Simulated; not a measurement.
# Band extrema and thermoelectric coefficients of BaS

How do electrons and holes move in BaS? Find the band edges, their curvature and the transport coefficients against doping.

Program: an electronic-structure code. Level of theory: DFT PBE, scalar-relativistic, plane waves, PseudoDojo norm-conserving pseudopotentials. Results are calculated unless marked as measured.

**1. Set-up**

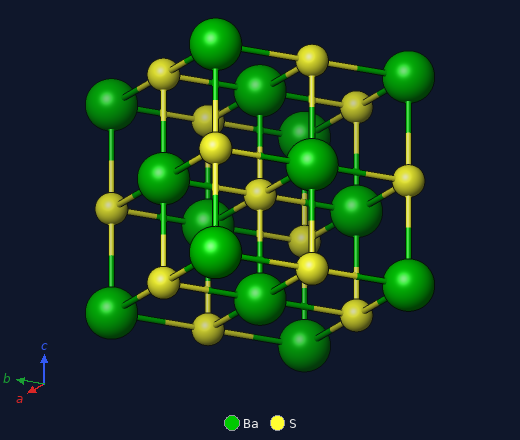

The cell as given, from a free direction (barium green, sulfur yellow). This picture shows the conventional cell, with its axes. Some periodic images of atoms are drawn too.

Coordinates:

```cif
data_structure
_symmetry_space_group_name_H-M 'Fm-3m'
_symmetry_Int_Tables_number 225
_cell_length_a 6.3875
_cell_length_b 6.3875
_cell_length_c 6.3875
_cell_angle_alpha 90.000
_cell_angle_beta 90.000
_cell_angle_gamma 90.000
_cell_volume 260.61
loop_
_atom_site_label
_atom_site_type_symbol
_atom_site_symmetry_multiplicity
_atom_site_Wyckoff_symbol
_atom_site_fract_x
_atom_site_fract_y
_atom_site_fract_z
_atom_site_occupancy
Ba1 Ba 4 a 0.00000 0.00000 0.00000 1
S1 S 4 b 0.50000 0.00000 0.00000 1
```

**2. A first look on a coarse mesh**

A coarse mesh with broad smearing shows cheaply whether there is a gap and how far the cell is from rest. The later settings follow from it.

The input, input.yaml:

```yaml
crystal:
  lattice:
    - [0.0, 3.19375, 3.19375]
    - [3.19375, 0.0, 3.19375]
    - [3.19375, 3.19375, 0.0]
  atoms:
    - { symbol: Ba, position: [0.0, 0.0, 0.0] }
    - { symbol: S, position: [0.5, 0.5, 0.5] }
kpoints:
  mp_grid: { grid: [6, 6, 6] }
hamiltonian:
  xc: pbe
  pseudopotentials: { kind: nc, accuracy: standard }
scf:
  occupations: { method: gaussian, width: 0.1 }
output:
  forces: true
  stress: true
  eigenvalues: true
```

On the command line:

```
$ dft run input.yaml --threads 4 --pin off --max-ram 9216MiB --backend cpu --events-out ev --progress --plain --runs-dir out
```

Numbers of over 12 decimals in the logs are rounded to 6 here.

Output:

```text
Engine: dft, x86_64-unknown-linux-gnu
Pseudopotentials: kind: nc
Pseudopotential: Ba, nc, valence charge 10, recommended cutoff 770 eV (normal), Ba.nc.paw (PseudoDojo's, or run here from an input of PseudoDojo's; its table is named by hamiltonian.pseudopotentials.accuracy)
Pseudopotential: S, nc, valence charge 6, recommended cutoff 770 eV (normal), S.nc.paw (PseudoDojo's, or run here from an input of PseudoDojo's; its table is named by hamiltonian.pseudopotentials.accuracy)
Functional definition: PBE
  parameter kappa = 0.804
  parameter beta = 0.066725
  exchange = pbe_x(kappa = kappa, mu = beta*pi^2/3)
  correlation = pbe_c(beta = beta)
Crystal: 2 atoms, lattice volume = 65.153 Å³
Basis set: ecut = 770 eV, 3143 PW (Γ), exchange–correlation on 90×90×90 points (8 copies of the dense FFT grid, shifted against one another)
Bands: 12, of which v1, the nominal top of the filled ones, is band 8 counted from 1 (7 counted from 0)
Symmetry: 48 space group operations
Space group: Fm-3m (ITA 225), of the structure as read, at distance tolerance 4.0e-5 Å
k-points: 16 of 216
Non-local potential: Ba, projectors of the file, l = 0: 2, l = 1: 2, l = 2: 2, l = 3: 2
Non-local potential: S, projectors of the file, l = 0: 2, l = 1: 2, l = 2: 2
Initial density: superposition of atomic densities (chi_scale 0.1, normalization cell, long waves kept (reshape's long-wave potential 0.00 eV rms))
Initial wavefunctions: pseudopotential atomic-orbital guess
Functional: x = pbe(κ = 0.804, μ = 0.219515), c = pbe(β = 0.066725)
SCF iter   1: F=—  HF=-1065.644418 eV  |F-HF|=—  |Δ(HF+E_count)|=         —  Δρ=2.20e-2  dr2=4.86e-1  ethr=3.10e-3  ⟨swp⟩=13.4  Hψ=2268  notcnv=0
preconditioner: auto → none  [insulator: Δε(μ)=1.830 eV  Ē_g=11.928 eV  σ=0.100 eV  W_gap=1.00  n_scr=14 (ndim 8)  ℏωp=17.2 eV  f_vac=0.000  D(μ)=0.00/eV (n_scr^D=0)  ε∞_Penn≈3.1]
SCF iter   2: F=—  HF=-1065.543036 eV  |F-HF|=—  |Δ(HF+E_count)|=   1.01e-1  Δρ=9.07e-3  dr2=9.11e-2  ethr=3.04e-3  ⟨swp⟩=3.8  Hψ=556  notcnv=0
SCF iter   3: F=—  HF=-1065.554087 eV  |F-HF|=—  |Δ(HF+E_count)|=   1.11e-2  Δρ=4.77e-3  dr2=1.62e-2  ethr=5.69e-4  ⟨swp⟩=2.1  Hψ=305  notcnv=0
SCF iter   4: F=—  HF=-1065.557533 eV  |F-HF|=—  |Δ(HF+E_count)|=   3.45e-3  Δρ=8.83e-4  dr2=7.22e-4  ethr=1.01e-4  ⟨swp⟩=2.1  Hψ=268  notcnv=0
SCF iter   5: F=—  HF=-1065.558139 eV  |F-HF|=—  |Δ(HF+E_count)|=   6.07e-4  Δρ=1.34e-4  dr2=7.23e-6  ethr=4.52e-6  ⟨swp⟩=2.5  Hψ=305  notcnv=0
SCF iter   6: F=—  HF=-1065.558178 eV  |F-HF|=—  |Δ(HF+E_count)|=   3.89e-5  Δρ=2.11e-5  dr2=6.18e-7  ethr=4.52e-8  ⟨swp⟩=3.4  Hψ=393  notcnv=0
SCF iter   7: F=-1065.558178 eV  HF=-1065.558178 eV  |F-HF|=1.56e-8  |Δ(HF+E_count)|=   2.04e-7  Δρ=4.60e-6  dr2=2.22e-8  ethr=6.25e-10  ⟨swp⟩=12.5  Hψ=1578  notcnv=0
SCF 1 converged in 7 iterations: F = -1065.558178 eV  dr2 = 2.22e-8
SCF converged after 7 iterations
Free energy (F): -1065.558178 eV
Harris-Foulkes:  -1065.558178 eV  (|F-HF|=1.56e-8)
Internal energy: -1065.558178 eV  (E = F + TS)
E sigma→0 (E₀):  -1065.558178 eV
Fermi energy:    6.943373 eV
--- Per-component energies (eV) ---
  E_band       = -50.274016
  E_kinetic    = 284.349723
  E_local      = -504.829394  (includes V_loc(G=0)·N_el)
  E_nonlocal   = 145.938120
  E_hartree    = 125.271090
  E_xc         = -266.050152
  E_vxc        = -226.273049  (∫ρ·V_xc dr)
  E_ewald      = -850.237565
  E_smearing   = -0.000000  (= −TS)
  E_closure    = 0.000000  (closes the sum)
  Σ components = -1065.558178   (vs F -1065.558178, Δ=0.00e0)
--- Forces (eV/Å), atoms counted from 1 ---
  atom   1  Ba    -0.00000000     0.00000000    -0.00000000
  atom   2  S      0.00000000    -0.00000000     0.00000000
  max |Σ_I F_I| component: 4.27e-30 eV/Å
--- Stress (GPa, compression-positive) ---
        0.780774      -0.000000      -0.000000
        0.000000       0.780774       0.000000
       -0.000000      -0.000000       0.780774
  P = ⅓ Tr σ = 0.7808 GPa (7.808 kbar)
--- Band table (eV; the first three rows and the last of 16) ---
  k-point 0: bands = [... 4 lower, -4.4520, 5.8390, 5.8390, 5.8390, 9.5246, 9.8086, 9.8086, 9.8086]
  k-point 1: bands = [... 4 lower, -3.9669, 5.2201, 5.5243, 5.5243, 9.8074, 10.1948, 10.1948, 10.4838]
  k-point 2: bands = [... 4 lower, -3.4186, 4.3412, 5.0314, 5.0314, 10.3055, 11.2390, 11.2390, 11.9426]
  k-point 15: bands = [... 4 lower, -3.9314, 4.9955, 5.3804, 5.5101, 9.0929, 11.3470, 12.1028, 12.8650]
```

The job ended after 2.5 s (4 threads of Intel Xeon at 2.50GHz (Skylake/Cascade Lake), shared host; peak memory 0.39 GiB; 5.9 s of CPU time).

Numbers from this step:

| Item | Value |
| --- | --- |
| free energy | -1065.5582 eV |
| pressure | 0.7808 GPa |
| energy per atom | -532.7791 eV |
| volume per atom | 32.58 Å³/atom |
| VBM k | 0, 0, 0 |
| CBM k | 0, -0.5, -0.5 |
| gap on the ground-state mesh | 2.209 eV |
| direct gap on the ground-state mesh | 2.315 eV |

The cell starts near rest (0.8 GPa), and the mesh shows a gap of 2.21 eV.

**3. Relaxing the structure**

Band edges move by tens of meV for each per cent of volume, so cell and ions are relaxed before anything is read from the bands.

input.yaml, the sections that differ from step 2:

```yaml
kpoints:
  mp_grid: { grid: [8, 8, 8] }
scf:
  occupations: { method: gaussian, width: 0.02 }
relax:
  adjacent_minimum: "off"
  f_tol: 0.005
  max_steps: 80
  cell: { stress_tol: 0.05 }
# crystal, hamiltonian, output: as in step 2
```

Output:

```text
[...]
Crystal: 2 atoms, lattice volume = 65.153 Å³
Basis set: ecut = 770 eV, 3143 PW (Γ), exchange–correlation on 90×90×90 points (8 copies of the dense FFT grid, shifted against one another)
Bands: 12, of which v1, the nominal top of the filled ones, is band 8 counted from 1 (7 counted from 0)
Symmetry: 48 space group operations
[...]
k-points: 29 of 512
[...]
SCF iter   1: F=—  HF=-1065.644669 eV  |F-HF|=—  |Δ(HF+E_count)|=         —  Δρ=2.19e-2  dr2=4.86e-1  ethr=3.10e-3  ⟨swp⟩=15.3  Hψ=4552  notcnv=0
[...]
SCF iter   7: F=-1065.558319 eV  HF=-1065.558319 eV  |F-HF|=6.35e-9  |Δ(HF+E_count)|=   1.17e-7  Δρ=3.56e-6  dr2=1.06e-8  ethr=6.25e-10  ⟨swp⟩=11.8  Hψ=2660  notcnv=0
SCF 1 converged in 7 iterations: F = -1065.558319 eV  dr2 = 1.06e-8
relax step   1: F+E_penalty+E_count = -1065.55831910 eV  Δ(F+E_penalty+E_count) = +0.000e0 eV  max|allowed force component| = 3.270e-30 eV/Å  Δτ_max = 0.0000 Å  P = +0.779 GPa  Ω = 65.153 Å³  (7 SCF iters, dr2 threshold 1.00e-7 eV, accepted)
Crystal: 2 atoms, lattice volume = 66.665 Å³
Basis set: ecut = 770 eV, 3287 PW (Γ), exchange–correlation on 90×90×90 points (8 copies of the dense FFT grid, shifted against one another)
[...]
iter 1 solved again at ethr=2.00e-6 eV; its pass at ethr=3.10e-3 eV (dr2=3.20e-4 eV) is discarded
[...]
SCF iter   4: F=-1065.560901 eV  HF=-1065.560901 eV  |F-HF|=2.82e-7  |Δ(HF+E_count)|=   1.31e-5  Δρ=1.42e-5  dr2=1.70e-7  ethr=1.25e-9  ⟨swp⟩=8.9  Hψ=2853  notcnv=0
SCF 2 converged in 4 iterations: F = -1065.560901 eV  dr2 = 1.70e-7
relax step   2: F+E_penalty+E_count = -1065.56090131 eV  Δ(F+E_penalty+E_count) = -2.582e-3 eV  max|allowed force component| = 3.655e-29 eV/Å  Δτ_max = 0.0000 Å  P = -0.208 GPa  Ω = 66.665 Å³  energy of the carried Pulay correction = -1.973e-5 eV  (4 SCF iters, dr2 threshold 2.00e-7 eV, accepted)
Crystal: 2 atoms, lattice volume = 66.340 Å³
Basis set: ecut = 770 eV, 3215 PW (Γ), exchange–correlation on 90×90×90 points (8 copies of the dense FFT grid, shifted against one another)
[...]
SCF iter   4: F=-1065.561122 eV  HF=-1065.561122 eV  |F-HF|=1.23e-8  |Δ(HF+E_count)|=   3.58e-7  Δρ=3.41e-6  dr2=9.01e-9  ethr=6.75e-10  ⟨swp⟩=9.0  Hψ=2350  notcnv=0
SCF 3 converged in 4 iterations: F = -1065.561122 eV  dr2 = 9.01e-9
relax step   3: F+E_penalty+E_count = -1065.56112222 eV  Δ(F+E_penalty+E_count) = -2.209e-4 eV  max|allowed force component| = 2.156e-29 eV/Å  Δτ_max = 0.0000 Å  P = -0.006 GPa  Ω = 66.340 Å³  energy of the carried Pulay correction = -1.554e-5 eV  (4 SCF iters, dr2 threshold 1.08e-7 eV, accepted)
[...]
SCF iter   1: F=—  HF=-1065.561111 eV  |F-HF|=—  |Δ(HF+E_count)|=         —  Δρ=4.84e-6  dr2=1.27e-8  ethr=2.44e-6  ⟨swp⟩=4.7  Hψ=5562  notcnv=0
eigensolver tolerance schedule: the retry pair's looser diagonalisation over-reported the residual by 30686.42 of it (diagonalisation noise at an unbounded share of the residual, at the tolerance the schedule requests for it); recorded, not acted on — ethr = c·dr2/N_el stays at c = 1.0e-1
[...]
SCF iter   2: F=—  HF=-1065.561140 eV  |F-HF|=—  |Δ(HF+E_count)|=   2.83e-5  Δρ=3.26e-6  dr2=6.16e-9  ethr=7.96e-11  ⟨swp⟩=5.1  Hψ=1052  notcnv=0
[...]
SCF iter   7: F=-1065.561140 eV  HF=-1065.561140 eV  |F-HF|=2.27e-13  |Δ(HF+E_count)|=  1.82e-12  Δρ=1.19e-8  dr2=6.02e-14  ethr=1.00e-12  ⟨swp⟩=9.7  Hψ=2310  notcnv=0
SCF 4 converged in 7 iterations: F = -1065.561140 eV  dr2 = 6.02e-14
relax step   4: F+E_penalty+E_count = -1065.56113963 eV  Δ(F+E_penalty+E_count) = -1.741e-5 eV  max|allowed force component| = 2.682e-29 eV/Å  Δτ_max = 0.0000 Å  P = -0.006 GPa  Ω = 66.340 Å³  stress off target by 5.54e-3 GPa  SCF on the basis re-selected at this cell (its energy is not comparable with the rows above)  (7 SCF iters)
basis re-selected at this cell: Δ(F+E_penalty+E_count) = -1.741e-5 eV, ΔP = +0.000 GPa vs the last step (what re-selecting the basis moved, of the pressure what is left beyond the Pulay correction that the steps carried, after the strain that the cell walked since its last selection, with what the two solves' SCF thresholds leave and, on support functions, any second-order correction that the steps lacked; it is no m [...]
SCF converged after 7 iterations
Free energy (F): -1065.561140 eV
[...]
Internal energy: -1065.561140 eV  (E = F + TS)
E sigma→0 (E₀):  -1065.561140 eV
Fermi energy:    6.787106 eV
[...]
--- Stress (GPa, compression-positive) ---
       -0.005541      -0.000000      -0.000000
        0.000000      -0.005541      -0.000000
       -0.000000       0.000000      -0.005541
  P = ⅓ Tr σ = -0.0055 GPa (-0.055 kbar)
--- Band table (eV; the first three rows and the last of 29) ---
  k-point 0: bands = [... 4 lower, -4.5972, 5.6698, 5.6698, 5.6698, 9.2641, 9.6328, 9.6328, 9.6328]
  k-point 1: bands = [... 4 lower, -4.3067, 5.2887, 5.4845, 5.4845, 9.5897, 9.8488, 9.8488, 9.8634]
  k-point 2: bands = [... 4 lower, -3.8699, 4.5938, 5.1103, 5.1103, 9.7816, 10.4568, 10.4568, 11.0250]
  k-point 28: bands = [... 4 lower, -4.0046, 4.6378, 5.2323, 5.2323, 9.9530, 9.9530, 11.9455, 12.5114]
--- Relaxed structure (3 steps of the walk, 3 accepted, 1 SCFs on fresh bases) ---
  F+E_penalty+E_count = -1065.56113963 eV   max|allowed force component| = 2.682e-29 eV/Å   (the final SCF, on the basis selected at the relaxed cell)
  cell:  # Å, volume = 66.3404 Å³
    - [0, 3.213040, 3.213040]
    - [3.213040, 0, 3.213040]
    - [3.213040, 3.213040, 0]
  atoms:
    - { symbol: Ba, position: [0, 0, 0] }
    - { symbol: S, position: [0.500000, 0.500000, 0.500000] }
```

Elapsed: 14 s, on 4 threads; peak memory 0.45 GiB; 42 s of CPU time.

Relaxation path:

| step | energy less that of the first step (eV) | largest force component (eV/Å) | pressure (GPa) | volume (Å³) |
| --- | --- | --- | --- | --- |
| 1 | 0.0000 | 0.0000 | 0.78 | 65.15 |
| 2 | -0.0026 | 0.0000 | -0.21 | 66.66 |
| 3 | -0.0028 | 0.0000 | -0.01 | 66.34 |
| 4* | -0.0028 | 0.0000 | -0.01 | 66.34 |

Relaxation steps marked * repeat the geometry before them on a plane-wave basis chosen anew for their cell, so energy and pressure can jump there.

Forces are held to the 48 operations that the run works with; a distortion that breaks them can't arise in this run.

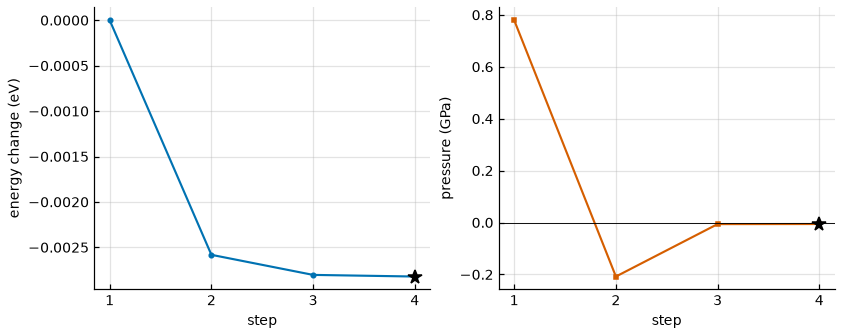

Energy and pressure along the relaxation. Stars mark steps on a basis chosen anew.

| conventional cell, symmetrised | before | after | change |
| --- | --- | --- | --- |
| a (Å) | 6.388 | 6.426 | +0.6 % |
| b (Å) | 6.388 | 6.426 | +0.6 % |
| c (Å) | 6.388 | 6.426 | +0.6 % |
| volume (Å³/atom) | 32.58 | 33.17 | +1.8 % |

The relaxed structure:

```xyz
2
Lattice="0.0000 3.2130 3.2130 3.2130 0.0000 3.2130 3.2130 3.2130 0.0000" Properties=species:S:1:pos:R:3 pbc="T T T"
Ba    0.0000    0.0000    0.0000
S     3.2130    3.2130    3.2130
```

This step gave:

- free energy: -1065.5611 eV
- pressure: -0.005541 GPa
- energy per atom: -532.7806 eV
- volume per atom: 33.17 Å³/atom
- gap on the ground-state mesh: 2.235 eV
- direct gap on the ground-state mesh: 2.351 eV

The relaxation ends with a pressure of -0.01 GPa.

**4. Tighter thresholds**

The runs that follow take small differences, which need a base closer to rest than an ordinary relaxation gives.

input.yaml, the sections that differ from step 3:

```yaml
crystal:
  lattice:
    - [0.0, 3.2130399784, 3.2130399784]
    - [3.2130399784, 0.0, 3.2130399784]
    - [3.2130399784, 3.2130399784, 0.0]
  atoms:
    - { symbol: Ba, position: [0.0, 0.0, 0.0] }
    - { symbol: S, position: [0.5, 0.5, 0.5] }
scf:
  occupations: { method: fixed }
relax:
  adjacent_minimum: "off"
  f_tol: 0.001
  max_steps: 60
  cell: { stress_tol: 0.01 }
# kpoints, hamiltonian, output: as in step 3
```

Output:

```text
[...]
Crystal: 2 atoms, lattice volume = 66.340 Å³
Basis set: ecut = 770 eV, 3215 PW (Γ), exchange–correlation on 90×90×90 points (8 copies of the dense FFT grid, shifted against one another)
Bands: 12, of which v1, the nominal top of the filled ones, is band 8 counted from 1 (7 counted from 0)
Symmetry: 48 space group operations
[...]
k-points: 29 of 512
[...]
k-point 28: bands = [... 4 lower, -4.0046, 4.6378, 5.2323, 5.2323, 9.9530, 9.9530, 11.9455, 12.5114]
--- Relaxed structure (1 steps of the walk, 1 accepted, 1 SCFs on fresh bases) ---
[...]
cell:  # Å, volume = 66.3404 Å³
    - [0.0, 3.2130399784, 3.2130399784]
    - [3.2130399784, 0.0, 3.2130399784]
    - [3.2130399784, 3.2130399784, 0.0]
  atoms:
    - { symbol: Ba, position: [0.0, 0.0, 0.0] }
    - { symbol: S, position: [0.500000, 0.500000, 0.500000] }
[key lines of the parts left out:]
SCF converged after 6 iterations
Free energy (F): -1065.561140 eV
Fermi energy:    5.669775 eV
P = ⅓ Tr σ = -0.0055 GPa (-0.055 kbar)
```

The job ended after 8.3 s (4 threads; peak memory 0.45 GiB; 24 s of CPU time).

Little changed from the start: no atom moved by 0.005 Å and no cell edge by 0.1 %.

**5. Bands over the whole zone**

A mesh of 14×14×14 points at fixed density shows where the extrema lie and feeds the interpolation.

input.yaml, the sections that differ from step 4:

```yaml
kpoints:
  mp_grid: { grid: [8, 8, 8] }
  band_path:
    path:
      - [[0.0, 0.0, 0.0], [0.5, 0.0, 0.5], [0.625, 0.25, 0.625]]
      - [[0.375, 0.375, 0.75], [0.0, 0.0, 0.0], [0.5, 0.5, 0.5], [0.5, 0.25, 0.75], [0.5, 0.0, 0.5]]
    npoints: 8
scf:
  occupations: { method: gaussian, width: 0.01 }
  n_extra_bands: 8
output:
  eigenvalues: true
  boltztrap: { nscf_kmesh: [14, 14, 14] }
checkpoint:
  read: start.run
  write: ck
  compress: false
  write_wavefunctions: false
  write_every: 100000
# crystal, hamiltonian: as in step 4
# relax: removed
```

Output:

```text
Warning: checkpoint.read: basis.xc_grid differs: saved 2, current 1 (points along each axis for each point of the dense box; where the key is left out runs that use forces, runs that use the stress, dielectric runs by a finite field, finite-displacement phonons, runs of phonons.displacement_patterns under a GGA or a meta-GGA, phonons by method: dfpt, dielectric runs by the response, runs on support functions, runs on [...]
[...]
Crystal: 2 atoms, lattice volume = 66.340 Å³
Basis set: ecut = 770 eV, 3215 PW (Γ)
Bands: 16, of which v1, the nominal top of the filled ones, is band 8 counted from 1 (7 counted from 0)
Symmetry: 48 space group operations
[...]
k-points: 29 of 512
[...]
SCF iter   3: F=-1065.561140 eV  HF=-1065.561140 eV  |F-HF|=1.99e-8  |Δ(HF+E_count)|=   3.52e-8  Δρ=4.55e-6  dr2=2.40e-8  ethr=4.82e-10  ⟨swp⟩=1.3  Hψ=1136  notcnv=0
SCF 1 converged in 3 iterations: F = -1065.561140 eV  dr2 = 2.40e-8
NSCF: frozen V_eff on 50 k-points
[...]
SCF converged after 3 iterations
Free energy (F): -1065.561140 eV
[...]
Internal energy: -1065.561140 eV  (E = F + TS)
E sigma→0 (E₀):  -1065.561140 eV
Fermi energy:    6.787151 eV
[...]
--- Band table (eV; the first three rows and the last of 29) ---
  k-point 0: bands = [... 4 lower, -4.5970, 5.6699, 5.6699, 5.6699, 9.2641, 9.6327, 9.6327, 9.6327, ... 4 higher]
  k-point 1: bands = [... 4 lower, -4.3066, 5.2888, 5.4846, 5.4846, 9.5896, 9.8488, 9.8488, 9.8634, ... 4 higher]
  k-point 2: bands = [... 4 lower, -3.8698, 4.5939, 5.1104, 5.1104, 9.7816, 10.4568, 10.4568, 11.0250, ... 4 higher]
  k-point 28: bands = [... 4 lower, -4.0045, 4.6379, 5.2324, 5.2324, 9.9530, 9.9530, 11.9455, 12.5114, ... 4 higher]
```

The job ended after 14 s (4 threads; peak memory 0.43 GiB; 50 s of CPU time).

Electronic bands along the path, in eV, zero at the Fermi level of the run; v1 is the highest filled band, c1 the lowest empty one:

| point | v3 | v2 | v1 | c1 | c2 | c3 | c4 |
| --- | --- | --- | --- | --- | --- | --- | --- |
| Γ | -1.12 | -1.12 | -1.12 | 2.48 | 2.85 | 2.85 | 2.85 |
| X | -1.59 | -1.23 | -1.23 | 1.12 | 4.86 | 4.89 | 6.39 |
| U | -1.99 | -1.66 | -1.60 | 2.23 | 4.75 | 5.45 | 5.57 |
| jump to K | -1.99 | -1.66 | -1.60 | 2.23 | 4.75 | 5.45 | 5.57 |
| Γ | -1.12 | -1.12 | -1.12 | 2.48 | 2.85 | 2.85 | 2.85 |
| L | -2.94 | -2.10 | -2.10 | 4.39 | 4.46 | 5.22 | 5.22 |
| W | -2.15 | -1.55 | -1.55 | 3.17 | 3.17 | 5.16 | 5.72 |
| X | -1.59 | -1.23 | -1.23 | 1.12 | 4.86 | 4.89 | 6.39 |

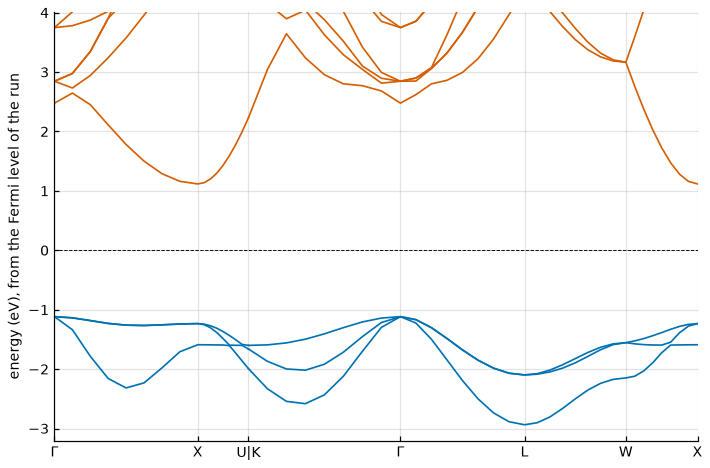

Electronic bands along the path; lines of filled and empty bands in two colours.

The path shows an indirect gap of 2.23 eV (valence top at Γ, conduction bottom at X). The least direct gap is 2.35 eV.

(Part 1 of 2 ends here.)

[Launcher and loader lines and one remark on files are left out of these logs.]

[Logs are printed without paths, hosts, clocks, repeated set-up lines and the standing remarks that a program may print on its own settings, such as how far it seeks lower states.]

[Hosts, paths, dates, database ids (printed as entryN), source tags and the programs' standing remarks are cut or masked in the printed files.]
